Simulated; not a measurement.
# Unfolded bands of K₂LiAlF₆

K₂LiAlF₆ in the cubic space group Fm3̄m, with a = 7.842 Å. Its primitive cell is twice as large as that of a simpler lattice with five atoms a cell, if the elements that take turns on its sites are counted as one. Each dot is a state; its area is the share of a small-cell state that it holds at that k. Computed with r²SCAN (a plane-wave cutoff of 500 eV and 6 × 6 × 6 k-points). Zero is the highest filled state on the path. Labels are those of the small cell's zone, taken as ideal.

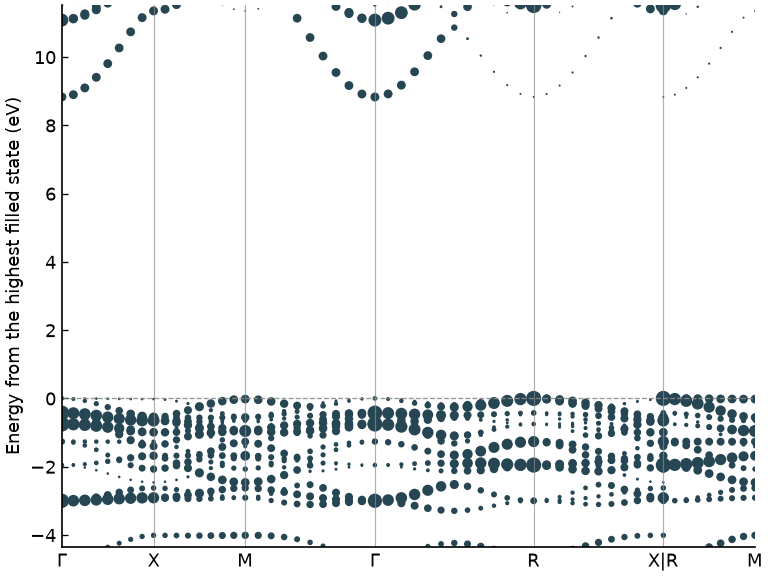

Levels that hold at least 0.8 of a state, those at one energy counted together, carry 56 % of the filled weight down to −4.3 eV, fragments under one half 18 %. Parts of the simple lattice's bands survive, others are split by the order. The gap on this path is 8.83 eV.

## Read from the plot

1. Why are some of the bands faint?

## Answers

1. The true cell is two times as large, so two wave vectors of the small cell fold onto one, and the order mixes their states. A state's shares over them add up to one. A state that is faint here has its weight at the others. Shares near one half mark states that the order mixes from the two.

Gaps from this functional are too small as a rule. Spin–orbit coupling is left out.

Measured cost: 32 s on 2 threads of Arm Neoverse V1, shared host (SCF, states at listed k-points, bands and DOS, r2SCAN, K2LiAlF6, 10 atoms, k-mesh 6×6×6, cutoff 500 eV, dense mesh 8×8×8).
